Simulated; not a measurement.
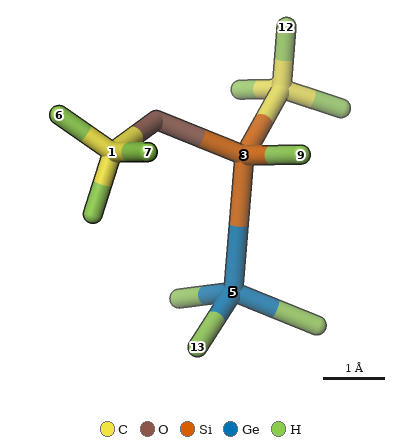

**Figure 1.** The structure as given in the input (stick view, seen at a tilt; atoms are numbered from 1 in the order of the input). Sticks mark near contacts. Bond lengths as drawn: C–H 1.09 to 1.10 Å, C–O 1.41 Å, C–Si 1.86 Å, Ge–H 1.54 Å, Ge–Si 2.39 Å, H–Si 1.50 Å and O–Si 1.65 Å.

## Molecular dynamics of C₂H₁₀GeOSi

The run: molecular dynamics of C₂H₁₀GeOSi, SMILES CO[SiH](C)[GeH3]. Method and program: RKS BLYP-d3bjatm/6-31G*.

The geometry comes from this level: PBE0-D4/def2-TZVP. Figures and captions count atoms from 1; the log counts them from 0 in places.

### The program's output
```
Functional definition: BLYP
  name "BLYP"
  cite "Becke, Phys. Rev. A 38, 3098 (1988) doi:10.1103/PhysRevA.38.3098"
  cite "Lee, Yang & Parr, Phys. Rev. B 37, 785 (1988) doi:10.1103/PhysRevB.37.785"
  parameter beta = 0.0042
  parameter a = 0.04918
  parameter b = 0.132
  parameter c = 0.2533
  parameter d = 0.349
  exchange = b88_x(beta = beta)
  correlation = lyp_c(a = a, b = b, c = c, d = d)
1486 factors; their error is unknown
mean field evaluation 1: about -68660.0696 eV, gradient 7.5e1 eV
mean field evaluation 2: about -68626.7668 eV, gradient 1.4e2 eV
mean field evaluation 4: about -68671.7595 eV, gradient 9.7e0 eV
mean field evaluation 8: about -68671.9537 eV, gradient 2.3e-1 eV
mean field evaluation 16: about -68671.8701 eV, gradient 4.8e-4 eV
mean field -68671.87007044 eV, -2523.6446776233 hartree, gradient 4.5e-5 eV, S^2 0.000000; 0 other end points of the search recorded, 0 dependent functions left out
the calculation of the forces begins
reference -68671.87045754 eV, -2523.6446918488 hartree; 38, 38 occupied and 81, 81 virtual orbitals, 1486 factors
md step     0: t =     0.00 fs  T =   700.0 K  F+E_penalty+E_count = -68672.57921344 eV  E_kin = 1.176266 eV  conserved = -68671.40294745 eV  (28 SCF iters)
these checks for a lower state are left out or cut short: starts, cluster_reference, orbital_swaps, neighbouring_geometries, increment
1486 factors; their error is unknown
mean field -68671.84877665 eV, -2523.6438950909 hartree, gradient 2.3e-5 eV, S^2 0.000000; 0 other end points of the search recorded, 0 dependent functions left out
the calculation of the forces begins
reference -68671.84916383 eV, -2523.6439093197 hartree; 38, 38 occupied and 81, 81 virtual orbitals, 1486 factors
md step     1: t =     0.50 fs  T =   687.7 K  F+E_penalty+E_count = -68672.55757695 eV  E_kin = 1.155619 eV  conserved = -68671.40195854 eV  (29 SCF iters)
[... from here on the SCF iterations and repeated set-up lines of each step are left out, up to the last step ...]
md step     2: t =     1.00 fs  T =   638.7 K  F+E_penalty+E_count = -68672.47352929 eV  E_kin = 1.073316 eV  conserved = -68671.40021514 eV  (30 SCF iters)
md step     3: t =     1.50 fs  T =   567.8 K  F+E_penalty+E_count = -68672.35247117 eV  E_kin = 0.954191 eV  conserved = -68671.39828746 eV  (30 SCF iters)
md step     4: t =     2.00 fs  T =   491.9 K  F+E_penalty+E_count = -68672.22330938 eV  E_kin = 0.826626 eV  conserved = -68671.39670404 eV  (30 SCF iters)
md step     5: t =     2.50 fs  T =   425.1 K  F+E_penalty+E_count = -68672.11014348 eV  E_kin = 0.714383 eV  conserved = -68671.39580410 eV  (31 SCF iters)
md step     6: t =     3.00 fs  T =   375.7 K  F+E_penalty+E_count = -68672.02688613 eV  E_kin = 0.631341 eV  conserved = -68671.39562271 eV  (31 SCF iters)
md step     7: t =     3.50 fs  T =   345.5 K  F+E_penalty+E_count = -68671.97647088 eV  E_kin = 0.580655 eV  conserved = -68671.39593676 eV  (32 SCF iters)
md step     8: t =     4.00 fs  T =   331.9 K  F+E_penalty+E_count = -68671.95401565 eV  E_kin = 0.557743 eV  conserved = -68671.39644879 eV  (32 SCF iters)
md step     9: t =     4.50 fs  T =   330.0 K  F+E_penalty+E_count = -68671.95125035 eV  E_kin = 0.554530 eV  conserved = -68671.39696578 eV  (32 SCF iters)
md step    10: t =     5.00 fs  T =   334.7 K  F+E_penalty+E_count = -68671.95958424 eV  E_kin = 0.562468 eV  conserved = -68671.39744565 eV  (31 SCF iters)
md step    11: t =     5.50 fs  T =   341.3 K  F+E_penalty+E_count = -68671.97103826 eV  E_kin = 0.573546 eV  conserved = -68671.39792227 eV  (31 SCF iters)
md step    12: t =     6.00 fs  T =   345.3 K  F+E_penalty+E_count = -68671.97805092 eV  E_kin = 0.580208 eV  conserved = -68671.39838999 eV  (31 SCF iters)
md step    13: t =     6.50 fs  T =   342.7 K  F+E_penalty+E_count = -68671.97384098 eV  E_kin = 0.575807 eV  conserved = -68671.39871244 eV  (31 SCF iters)
md step    14: t =     7.00 fs  T =   331.4 K  F+E_penalty+E_count = -68671.95461407 eV  E_kin = 0.556819 eV  conserved = -68671.39861630 eV  (32 SCF iters)
md step    15: t =     7.50 fs  T =   313.4 K  F+E_penalty+E_count = -68671.92353179 eV  E_kin = 0.526657 eV  conserved = -68671.39784828 eV  (32 SCF iters)
md step    16: t =     8.00 fs  T =   296.7 K  F+E_penalty+E_count = -68671.89396641 eV  E_kin = 0.498599 eV  conserved = -68671.39649816 eV  (32 SCF iters)
md step    17: t =     8.50 fs  T =   293.7 K  F+E_penalty+E_count = -68671.88740479 eV  E_kin = 0.493461 eV  conserved = -68671.39524113 eV  (32 SCF iters)
md step    18: t =     9.00 fs  T =   315.1 K  F+E_penalty+E_count = -68671.92304960 eV  E_kin = 0.529496 eV  conserved = -68671.39503837 eV  (30 SCF iters)
md step    19: t =     9.50 fs  T =   362.6 K  F+E_penalty+E_count = -68672.00388061 eV  E_kin = 0.609264 eV  conserved = -68671.39632457 eV  (32 SCF iters)
md step    20: t =    10.00 fs  T =   424.9 K  F+E_penalty+E_count = -68672.11058446 eV  E_kin = 0.714016 eV  conserved = -68671.39855257 eV  (32 SCF iters)
md step    21: t =    10.50 fs  T =   482.7 K  F+E_penalty+E_count = -68672.20952300 eV  E_kin = 0.811164 eV  conserved = -68671.40067734 eV  (32 SCF iters)
md step    22: t =    11.00 fs  T =   517.1 K  F+E_penalty+E_count = -68672.26816591 eV  E_kin = 0.868942 eV  conserved = -68671.40192278 eV  (32 SCF iters)
md step    23: t =    11.50 fs  T =   516.7 K  F+E_penalty+E_count = -68672.26716628 eV  E_kin = 0.868231 eV  conserved = -68671.40203903 eV  (31 SCF iters)
md step    24: t =    12.00 fs  T =   480.3 K  F+E_penalty+E_count = -68672.20478251 eV  E_kin = 0.807159 eV  conserved = -68671.40112923 eV  (31 SCF iters)
md step    25: t =    12.50 fs  T =   416.6 K  F+E_penalty+E_count = -68672.09558393 eV  E_kin = 0.699991 eV  conserved = -68671.39947274 eV  (32 SCF iters)
md step    26: t =    13.00 fs  T =   340.8 K  F+E_penalty+E_count = -68671.96599444 eV  E_kin = 0.572719 eV  conserved = -68671.39748380 eV  (32 SCF iters)
md step    27: t =    13.50 fs  T =   271.6 K  F+E_penalty+E_count = -68671.84756463 eV  E_kin = 0.456364 eV  conserved = -68671.39568798 eV  (32 SCF iters)
md step    28: t =    14.00 fs  T =   225.4 K  F+E_penalty+E_count = -68671.76866070 eV  E_kin = 0.378799 eV  conserved = -68671.39458808 eV  (32 SCF iters)
md step    29: t =    14.50 fs  T =   212.5 K  F+E_penalty+E_count = -68671.74667114 eV  E_kin = 0.357153 eV  conserved = -68671.39446796 eV  (32 SCF iters)
these checks for a lower state are left out or cut short: starts, cluster_reference, orbital_swaps, neighbouring_geometries, increment
1486 factors; their error is unknown
mean field -68671.08054730 eV, -2523.6156631830 hartree, gradient 1.4e-5 eV, S^2 0.000000; 0 other end points of the search recorded, 0 dependent functions left out
the calculation of the forces begins
reference -68671.08094391 eV, -2523.6156777581 hartree; 38, 38 occupied and 81, 81 virtual orbitals, 1486 factors
1486 factors; their error is unknown
mean field evaluation 256: about -68671.1358 eV, gradient 3.0e0 eV
mean field -68671.08054730 eV, -2523.6156631830 hartree, gradient 1.4e-5 eV, S^2 0.000000; 1 other end points of the search recorded, 0 dependent functions left out
the calculation of the forces begins
reference -68671.08094391 eV, -2523.6156777581 hartree; 38, 38 occupied and 81, 81 virtual orbitals, 1486 factors
md step    30: t =    15.00 fs  T =   234.2 K  F+E_penalty+E_count = -68671.78366414 eV  E_kin = 0.393592 eV  conserved = -68671.39526294 eV  (30 SCF iters)
```

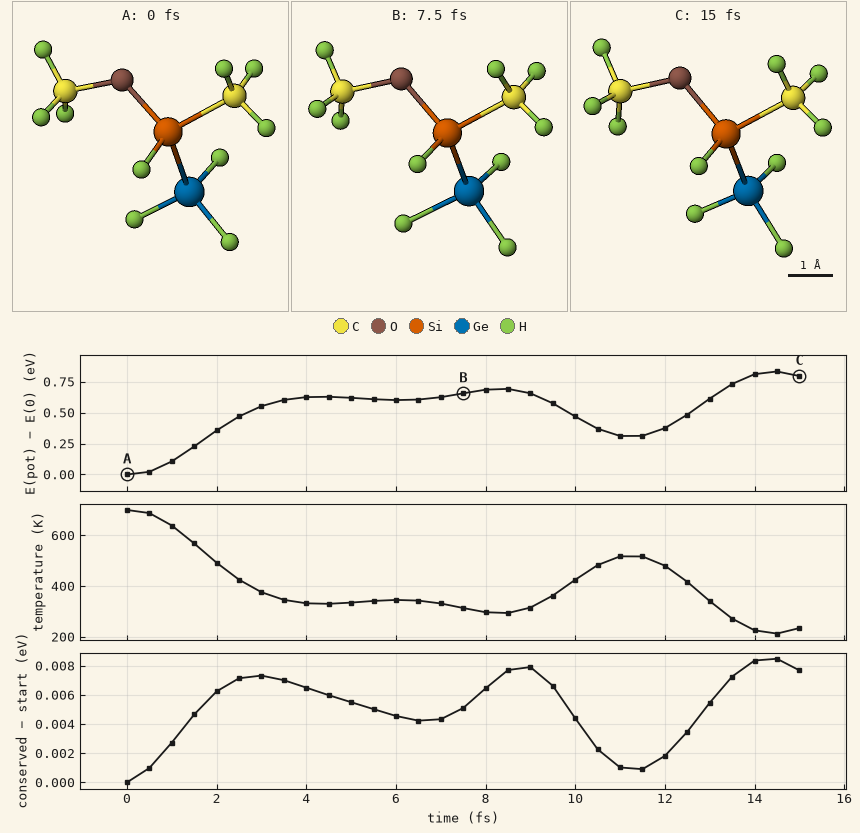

**Figure 2.** Frames of the molecular dynamics (ball-and-stick, seen at a tilt) above the curves, on which the letters mark them. The trajectory kept here has 31 frames over 15 fs. The temperature starts at 700 K, ranges from 213 to 700 K and averages 357 K over the second half. The potential energy ends 0.796 eV above its first value. The conserved quantity stays within 0.0085 eV. After an unweighted best fit of the last frame on the first, the root-mean-square displacement is 0.22 Å, and H8 has moved furthest (0.35 Å).

```
Total energy: -68671.78406074 eV, -2523.6415168253 hartree
Atom 0 at    -0.670706     2.302466     0.331362 Å, force    -1.400632     0.262268     1.321380 eV/Å
Atom 1 at    -0.988941     1.027048    -0.340140 Å, force     0.743724     0.599085     0.765692 eV/Å
Atom 2 at     0.245436    -0.143857    -0.557339 Å, force    -0.953793     0.265599    -0.481821 eV/Å
Atom 3 at    -0.554660    -1.504496    -1.550956 Å, force     0.196948    -0.297263     0.164891 eV/Å
Atom 4 at     1.024465    -1.003579     1.470780 Å, force    -0.336312    -2.695910    -0.606288 eV/Å
Atom 5 at    -1.730333     2.795073     0.676334 Å, force     2.347169    -0.904489    -1.042393 eV/Å
Atom 6 at    -0.069238     2.979847    -0.337437 Å, force    -0.618622    -0.329516     0.322897 eV/Å
Atom 7 at    -0.075778     2.175967     1.316788 Å, force    -0.663849    -0.088179    -1.221222 eV/Å
Atom 8 at     1.296544     0.503062    -1.402644 Å, force     0.338097    -0.041500     0.106664 eV/Å
Atom 9 at     0.170661    -2.210680    -1.992166 Å, force    -0.057834     0.233016    -0.182063 eV/Å
Atom 10 at    -1.323458    -2.092862    -1.061359 Å, force    -0.149024    -0.316122     0.774207 eV/Å
Atom 11 at    -1.123152    -0.969087    -2.282825 Å, force    -0.286422     0.360006    -1.366252 eV/Å
Atom 12 at     1.553498     0.103953     2.136604 Å, force     1.247354     2.911926     2.003664 eV/Å
Atom 13 at     2.265334    -1.962783     1.521707 Å, force    -0.125016    -0.038802    -0.418224 eV/Å
Atom 14 at     0.035496    -1.705598     2.439483 Å, force    -0.281789     0.079880    -0.141133 eV/Å
Dipole moment:     0.038787     0.114927    -0.088700 e Å
```

### Trajectory as extended XYZ (Å, eV, eV/Å), 7 of the 31 frames kept, from step=0 to step=30
```
15
Properties=species:S:1:pos:R:3:forces:R:3 step=0 time_fs=0.0 energy=-68672.57921 temperature=700.0
C    -0.6799    2.2322    0.3328    0.0784   0.4017   0.2247
O    -0.9472    1.0174   -0.3249   -0.8651  -0.0652  -0.2779
Si    0.2019   -0.1372   -0.5814    0.6156  -0.2853   0.0334
C    -0.5942   -1.4767   -1.5949   -0.0250  -0.0868  -0.0595
Ge    1.0408   -0.9927    1.4880   -0.0474   0.0447  -0.1544
H    -1.5820    2.8454    0.3001   -0.2924   0.2204  -0.0022
H     0.1332    2.7840   -0.1538    0.2735   0.2163  -0.1329
H    -0.4087    2.0713    1.3828    0.0901  -0.0190   0.3519
H     1.3544    0.4699   -1.3165    0.1909   0.0562  -0.1233
H     0.1278   -2.2646   -1.8235    0.2010  -0.2591  -0.0836
H    -1.4317   -1.9249   -1.0560   -0.2540  -0.1509   0.1431
H    -0.9687   -1.0689   -2.5368   -0.1299   0.0955  -0.2954
H     1.6276    0.1139    2.3854    0.1214   0.1901   0.1999
H     2.1658   -2.0145    1.2326    0.2301  -0.2124  -0.0068
H    -0.0611   -1.7054    2.2954   -0.1871  -0.1462   0.1831
15
Properties=species:S:1:pos:R:3:forces:R:3 step=5 time_fs=2.5 energy=-68672.11014 temperature=425.1
C    -0.6706    2.2402    0.3438   -1.5116   1.4238   0.0987
O    -0.9529    1.0165   -0.3338   -0.5645   0.2663   0.3406
Si    0.2087   -0.1403   -0.5752    0.3367  -0.1066  -0.0574
C    -0.5928   -1.4804   -1.5809    1.6619  -0.5316   0.7918
Ge    1.0358   -0.9964    1.4824    0.7621   1.7163   1.0096
H    -1.6856    2.8825    0.2815    2.0023  -1.2101   0.5558
H     0.0831    2.8325   -0.2323   -0.0545  -0.1935   0.3995
H    -0.3156    2.0816    1.4253   -0.5362   0.2743  -1.1521
H     1.2989    0.5046   -1.3508    0.4414   0.0224  -0.1221
H     0.1390   -2.2368   -1.9021    0.0990  -0.2192   0.2766
H    -1.3868   -1.9388   -1.0344   -0.9436  -0.5546   0.3632
H    -0.9097   -1.0409   -2.4720   -1.1472   0.9080  -1.8269
H     1.7164    0.2653    2.4357   -0.7184  -1.2269  -0.8322
H     2.1650   -1.9953    1.3184    0.5853  -0.4540  -0.1644
H    -0.0153   -1.7281    2.3160   -0.4129  -0.1146   0.3192
15
Properties=species:S:1:pos:R:3:forces:R:3 step=10 time_fs=5.0 energy=-68671.95958 temperature=334.7
C    -0.6683    2.2549    0.3550   -1.2127   1.1124  -0.9142
O    -0.9608    1.0166   -0.3414   -0.2154   0.3036   0.7420
Si    0.2163   -0.1436   -0.5691    0.1739   0.3565  -0.3562
C    -0.5845   -1.4864   -1.5644    0.5175  -0.1967  -0.9685
Ge    1.0314   -0.9989    1.4775    1.2046   1.5759   1.4987
H    -1.6814    2.8548    0.2944    1.6743  -0.9491   0.7597
H     0.0313    2.8705   -0.2879   -0.1031  -0.4281   0.7257
H    -0.2518    2.1066    1.4071   -0.6099   0.2252  -1.0155
H     1.2682    0.5398   -1.3912    0.3730  -0.1757   0.0840
H     0.1549   -2.2212   -1.9644   -0.2387   0.0247   0.5634
H    -1.3896   -1.9805   -0.9967   -0.0628  -0.0185  -0.4052
H    -0.9102   -0.9705   -2.4940   -0.6074  -0.2239   0.3264
H     1.7654    0.3488    2.4404   -0.9312  -1.5044  -0.9601
H     2.1960   -2.0006    1.3949    0.3334  -0.2016  -0.2265
H     0.0077   -1.7567    2.3542   -0.2956   0.0996   0.1464
15
Properties=species:S:1:pos:R:3:forces:R:3 step=15 time_fs=7.5 energy=-68671.92353 temperature=313.4
C    -0.6713    2.2744    0.3614    0.9271  -0.8941  -2.2011
O    -0.9695    1.0178   -0.3463    0.1220   0.1647   0.8991
Si    0.2242   -0.1461   -0.5638   -0.0289   0.7995  -0.6997
C    -0.5735   -1.4934   -1.5522   -0.7575   0.2516  -1.7402
Ge    1.0281   -1.0001    1.4739    1.5664   0.8541   1.8828
H    -1.5920    2.7784    0.3511   -1.6336   0.9148   0.6685
H    -0.0242    2.8856   -0.3037    0.3116  -0.1056   0.3494
H    -0.2205    2.1436    1.3358    0.0876  -0.1284   0.6026
H     1.2593    0.5643   -1.4264    0.1987  -0.3886   0.3391
H     0.1585   -2.2056   -1.9948   -0.2154  -0.0247   0.5003
H    -1.3976   -2.0241   -0.9812    0.6412   0.4487  -0.8318
H    -0.9476   -0.9108   -2.5036   -0.0486  -1.0700   1.5283
H     1.7595    0.3437    2.3887   -0.9258  -1.4093  -0.8241
H     2.2456   -2.0172    1.4579   -0.2121   0.2247  -0.2958
H     0.0136   -1.7791    2.4004   -0.0329   0.3625  -0.1774
15
Properties=species:S:1:pos:R:3:forces:R:3 step=20 time_fs=10.0 energy=-68672.11058 temperature=424.9
C    -0.6704    2.2899    0.3573    0.8075  -1.8007  -2.0893
O    -0.9777    1.0197   -0.3478    0.4015   0.2255   0.9574
Si    0.2321   -0.1469   -0.5600   -0.2772   0.8558  -0.8381
C    -0.5659   -1.4991   -1.5481   -0.7968   0.6196  -1.2003
Ge    1.0260   -1.0006    1.4718    1.4835  -0.0993   1.7623
H    -1.5898    2.7500    0.4488   -2.2848   1.2486   0.5429
H    -0.0617    2.8959   -0.3004    0.5944   0.4567  -0.3352
H    -0.1848    2.1733    1.2959    0.5341  -0.3896   1.2175
H     1.2628    0.5665   -1.4421    0.1168  -0.4403   0.4448
H     0.1512   -2.1928   -1.9969    0.1849  -0.3025   0.1295
H    -1.3726   -2.0444   -1.0107    0.2731   0.1962  -0.2936
H    -0.9905   -0.9098   -2.4309   -0.0189  -0.7931   0.7642
H     1.6998    0.2570    2.2895   -0.5679  -0.6984  -0.2724
H     2.2836   -2.0214    1.5030   -0.5644   0.4346  -0.3837
H     0.0170   -1.7806    2.4365    0.1141   0.4868  -0.4061
15
Properties=species:S:1:pos:R:3:forces:R:3 step=25 time_fs=12.5 energy=-68672.09558 temperature=416.6
C    -0.6666    2.2973    0.3438   -1.8490  -0.3786   0.3435
O    -0.9845    1.0224   -0.3457    0.6188   0.4971   0.9452
Si    0.2394   -0.1460   -0.5579   -0.5749   0.5477  -0.7288
C    -0.5615   -1.5021   -1.5497    0.6593   0.1127   0.2117
Ge    1.0250   -1.0013    1.4711    0.4418  -2.0032   0.4546
H    -1.6993    2.7851    0.5735    1.6012  -0.5503  -0.4033
H    -0.0678    2.9297   -0.3129    0.0962   0.3152  -0.2411
H    -0.1241    2.1820    1.3161   -0.2450  -0.2442  -0.4113
H     1.2740    0.5433   -1.4323    0.1808  -0.2929   0.3406
H     0.1533   -2.1962   -1.9907    0.2942  -0.2187  -0.1497
H    -1.3341   -2.0556   -1.0550   -0.5863  -0.5182   0.7236
H    -1.0385   -0.9506   -2.3205   -0.7051   0.5067  -1.4260
H     1.6101    0.1362    2.1787    0.5815   1.5204   1.1890
H     2.2896   -2.0013    1.5254   -0.5393   0.3258  -0.4427
H     0.0260   -1.7540    2.4495    0.0258   0.3804  -0.4053
15
Properties=species:S:1:pos:R:3:forces:R:3 step=30 time_fs=15.0 energy=-68671.78366 temperature=234.2
C    -0.6707    2.3025    0.3314   -1.4006   0.2623   1.3214
O    -0.9889    1.0270   -0.3401    0.7437   0.5991   0.7657
Si    0.2454   -0.1439   -0.5573   -0.9538   0.2656  -0.4818
C    -0.5547   -1.5045   -1.5510    0.1969  -0.2973   0.1649
Ge    1.0245   -1.0036    1.4708   -0.3363  -2.6959  -0.6063
H    -1.7303    2.7951    0.6763    2.3472  -0.9045  -1.0424
H    -0.0692    2.9798   -0.3374   -0.6186  -0.3295   0.3229
H    -0.0758    2.1760    1.3168   -0.6638  -0.0882  -1.2212
H     1.2965    0.5031   -1.4026    0.3381  -0.0415   0.1067
H     0.1707   -2.2107   -1.9922   -0.0578   0.2330  -0.1821
H    -1.3235   -2.0929   -1.0614   -0.1490  -0.3161   0.7742
H    -1.1232   -0.9691   -2.2828   -0.2864   0.3600  -1.3663
H     1.5535    0.1040    2.1366    1.2474   2.9119   2.0037
H     2.2653   -1.9628    1.5217   -0.1250  -0.0388  -0.4182
H     0.0355   -1.7056    2.4395   -0.2818   0.0799  -0.1411
```

This output came from the following input.

### Input file
```yaml
crystal:
  periodic: [false, false, false]
  atoms:
    - {symbol: C, position_ang: [-0.679884, 2.232182, 0.332791]}
    - {symbol: O, position_ang: [-0.947181, 1.017361, -0.324949]}
    - {symbol: Si, position_ang: [0.201875, -0.137241, -0.581411]}
    - {symbol: C, position_ang: [-0.594207, -1.476690, -1.594852]}
    - {symbol: Ge, position_ang: [1.040764, -0.992668, 1.487996]}
    - {symbol: H, position_ang: [-1.581986, 2.845434, 0.300084]}
    - {symbol: H, position_ang: [0.133181, 2.783981, -0.153818]}
    - {symbol: H, position_ang: [-0.408668, 2.071253, 1.382789]}
    - {symbol: H, position_ang: [1.354403, 0.469907, -1.316542]}
    - {symbol: H, position_ang: [0.127844, -2.264571, -1.823525]}
    - {symbol: H, position_ang: [-1.431652, -1.924855, -1.056026]}
    - {symbol: H, position_ang: [-0.968704, -1.068931, -2.536766]}
    - {symbol: H, position_ang: [1.627558, 0.113929, 2.385443]}
    - {symbol: H, position_ang: [2.165754, -2.014522, 1.232583]}
    - {symbol: H, position_ang: [-0.061096, -1.705368, 2.295402]}
basis:
  gaussian: {orbitals: "6-31G*"}
hamiltonian: {xc: {name: BLYP}, dispersion: d3bjatm}
md: {timestep: 0.5 fs, n_steps: 30, ensemble: nvt_nose_hoover, temperature: 700, initial_velocities: maxwell_boltzmann, seed: 661}
```

Launched with:
```bash
dft run in.yaml --threads 4 --pin off --events-out ev --progress --plain --max-ram 11315MiB
```

### Results in brief

- outcome: finished
- mean temperature over the second half: 357 K
- trajectory: 30 steps, 15 fs
- ensemble: nvt_nose_hoover
- temperature in the input: 700 K
- time step: 0.5 fs
- potential energy (last step): −68671.7841 eV
- mean-field energy (last step): −68671.0809 eV
- dispersion energy (last step): −0.7031 eV
- SCF solution under orbital rotations (last step): stable
- largest force (length of the vector) (last step): 3.748 eV/Å
- dipole moment (last step): 0.72 D
- hardware: 4 threads of Arm Neoverse V1, 23 GiB of memory available, shared host
- wall time: 56 s (CPU time 3.6 min)
- peak memory: 0.19 GiB

### Notes

So short a trajectory is not equilibrated. The mean temperature stays far from the 700 K of the thermostat over the second half: the run isn't equilibrated.
